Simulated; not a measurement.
# SrCl₂: vibrational heat capacity

SrCl₂ (space group Fm3̄m, No. 225); a = 6.799 Å. The phonons behind the curve were computed with LDA by linear response on a 2 × 2 × 2 mesh of wavevectors (a plane-wave cutoff of 925 eV and 6 × 6 × 6 k-points), at the computed lattice constants.

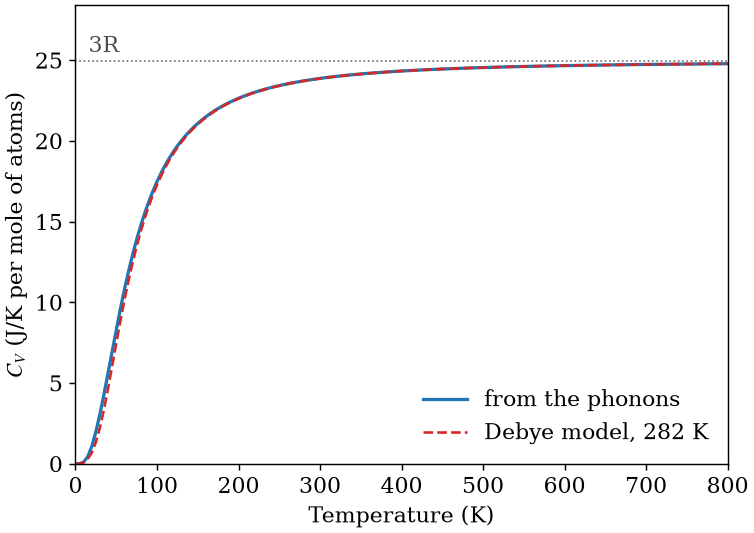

At 300 K the heat capacity is 23.9 J/K per mole of atoms, 96 % of the classical 3R = 24.9. Half of 3R is reached at 68 K and 90 % at 191 K. The highest phonon frequency is 236 cm⁻¹, which corresponds to 340 K: far below that temperature the stiffest modes are hardly excited. The dashed line is a Debye model with 282 K, taken from the second moment of the spectrum. It departs most near 40 K, where it is 1.0 J/K lower than the sum over the computed modes. The calculation is harmonic and at constant volume, so a measured heat capacity at constant pressure lies somewhat higher at high temperature.

Run time: 34 s on 4 threads of Arm Neoverse V1, shared host (DFPT phonons, LDA, SrCl2, 3 atoms, k-mesh 6×6×6, cutoff 925.2 eV, q-mesh 2×2×2).
